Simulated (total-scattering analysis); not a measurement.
# Rock-salt CsBr from 200 to 1690 K: peaks of G(r) and thermal motion

512 atoms of rock-salt CsBr were heated step by step at zero pressure. The method: classical molecular dynamics, Lennard-Jones and Coulomb ion parameters for SPC/E (Joung and Cheatham, J. Phys. Chem. B 112, 9020 (2008)), full charges. On the left stands the X-ray G(r) at four temperatures, each an average over 5.2 ps, on the right the mean square displacement along one direction. The run at 1100 K is left out, neither a sound crystal nor a full liquid.

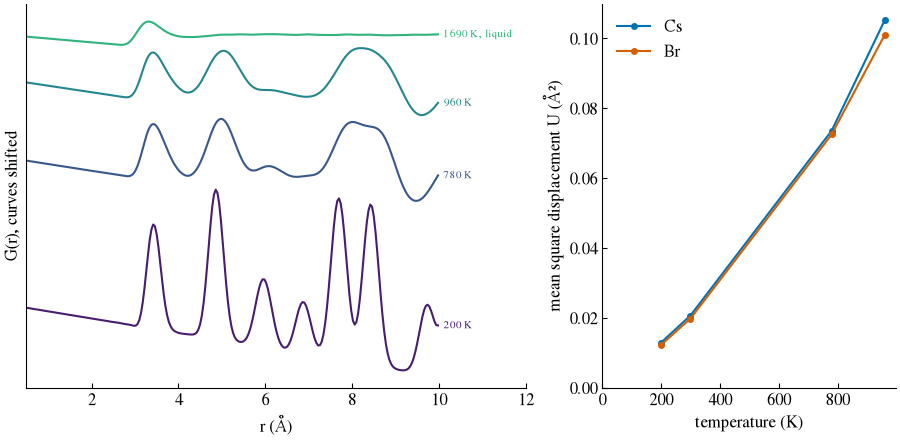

The peaks of G(r) are the distances between atoms; small ripples between them can come from the limited range of Q. Heating makes them wider and lower, since every atom swings further: U of Cs grows from 0.013 Å² at 200 K to 0.11 Å² at 960 K. Over that range T rises 4.8-fold and U between 8.1-fold (Cs) and 8.2-fold (Br), more than in proportion, since the vibrations aren't quite harmonic. The motion is classical, so U goes to zero with the temperature; real atoms keep their zero-point motion. The crystal still holds at 960 K, and the run at 1690 K is liquid. The melting point can't be read off from that: a small perfect crystal without a surface overheats, so it may even lie below 960 K.

Unless a measurement is named, the values are calculated.

Measured cost: 41 s on 1 thread of Intel Xeon 6975P-C (Granite Rapids), shared host (LAMMPS, dynamics of 29500 steps in all, CsBr, 512 atoms).
